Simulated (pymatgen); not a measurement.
# Simulated X-ray powder pattern of TiAu

TiAu is orthorhombic, space group Pmma (No. 51). What is shown is a simulation from the crystal structure: Cu Kα₁ radiation (1.5406 Å), from 0° to 85°, kinematic theory, B factors of 0.5 to 0.8 Å². Lines under 1 % of the strongest are left out.

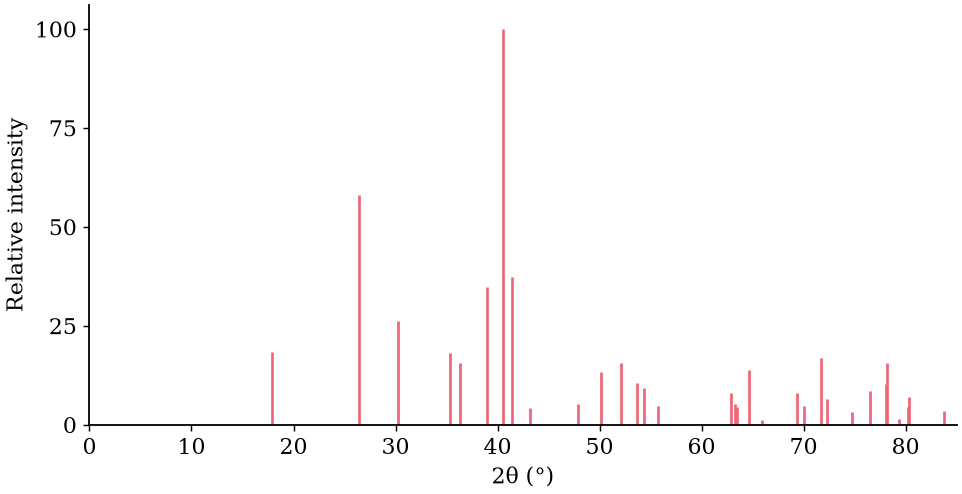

## Read from the plot

1. Which spacing of lattice planes gives the strongest line?
2. Where would the line at 41.38° stand with Mo Kα radiation (0.71073 Å)?

## Answers

1. d = λ / (2 sin θ) = 1.5406 / (2 × sin 20.270°) = 2.223 Å; the planes are (111).
2. The spacing stays at 2.180 Å, so sin θ = 0.71073 / (2 × 2.180) = 0.1630 and 2θ = 18.8°.

The run (pymatgen, X-ray powder pattern, TiAu) took 1.1 s on 1 thread of Arm Neoverse V2, shared host.
